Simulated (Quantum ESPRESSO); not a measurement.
# Which axis? Three views of KCrF₃

KCrF₃ in the tetragonal space group I4/mcm, with a = 6.047 Å and c = 8.070 Å. Cell and atoms were relaxed with PBEsol+U in Quantum ESPRESSO.

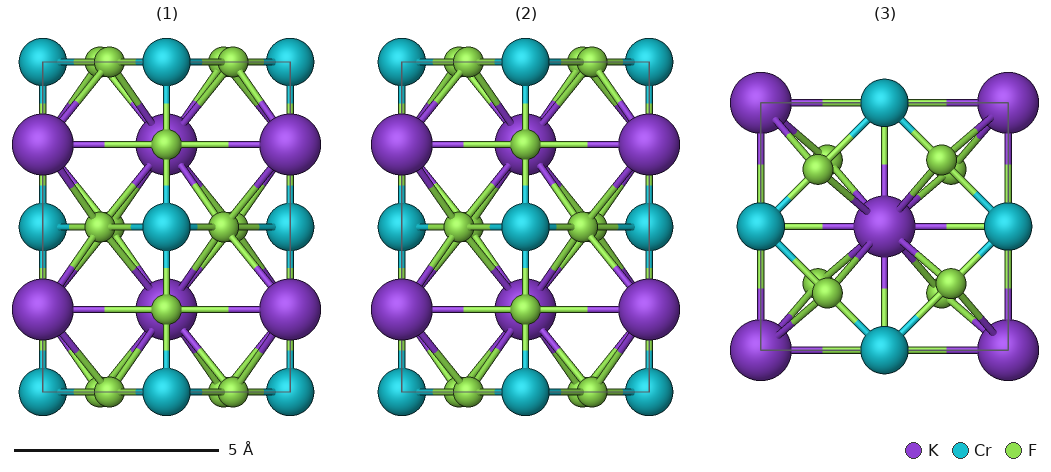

## Read from the plot

1. Which panel looks down c?

## Answers

1. Panel (3). Down c the outline of a tetragonal cell is a square, 6.05 Å on a side. The other two show rectangles of 6.05 by 8.07 Å.

Atoms that lie behind one another merge in such a view: the 42 balls drawn show at 27 places down a, 27 places down b and 17 places down c.

The run (Quantum ESPRESSO's pw.x, cell relaxation, PBEsol+U, spin-polarised, KCrF3, 10 atoms, k-mesh 6×6×6, cutoff 612.3 eV) took 13 min on 4 MPI ranks of Arm Neoverse V2, shared host.

[This study's Quantum ESPRESSO runs used version 7.5.]
